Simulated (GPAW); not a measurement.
# Reflection and absorption of RbBr

RbBr (space group Fm3̄m, No. 225), a = 6.854 Å. GPAW computed the response with LDA, in the random-phase approximation with local fields, on a mesh of 12 × 12 × 12 k-points, with Lorentzian lines of 0.20 eV full width, widened afterwards by a Gaussian of 0.40 eV to dampen the ripples of the k-mesh. The curves follow from the dielectric function.

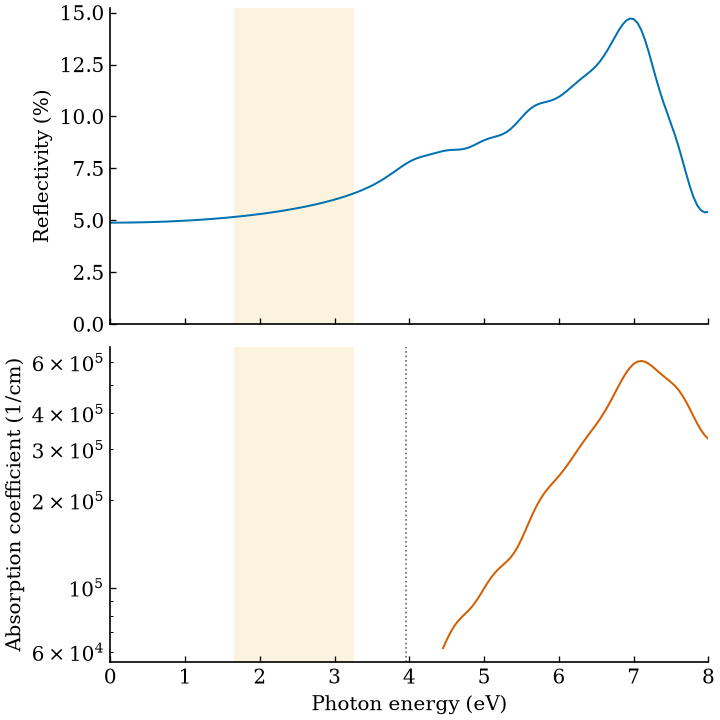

At normal incidence a surface in air reflects 5.3 % of light of 2.0 eV. In the range shown reflectivity peaks at 7.0 eV with 15 %. The dotted line marks the smallest vertical gap on the mesh, 3.95 eV. The absorption curve is drawn from 4.4 eV on, since nearer the gap the width of the lines shapes it. At 5.0 eV the coefficient is 99000 per cm, so the intensity falls to 1/e within 101 nm. Visible light is shaded. All of it lies below the calculated gap, so a perfect crystal would be colourless at this level.

Small bumps, above all near the onset, can be left over from the k-mesh. Excitons are missing, so measured absorption is stronger near its onset. The gap of LDA is as a rule too small: direct transitions that show just above it here may need more energy in the real crystal.

Wall times in the study that this comes from, which may hold more runs than are used here (GPAW, LDA, RbBr, 2 atoms, cutoff 450 eV), all on 1 thread of Arm Neoverse V1, shared host:

| run | k-mesh | local-field cutoff | wall time |
| --- | --- | --- | --- |
| SCF | 6×6×6 | – | 5.5 s |
| states at fixed density | 12×12×12 | – | 2.4 min |
| dielectric function | 12×12×12 | 120 eV | 58 s |

Each time is that of one step. Some steps read the files of earlier runs, which need not all be listed here.
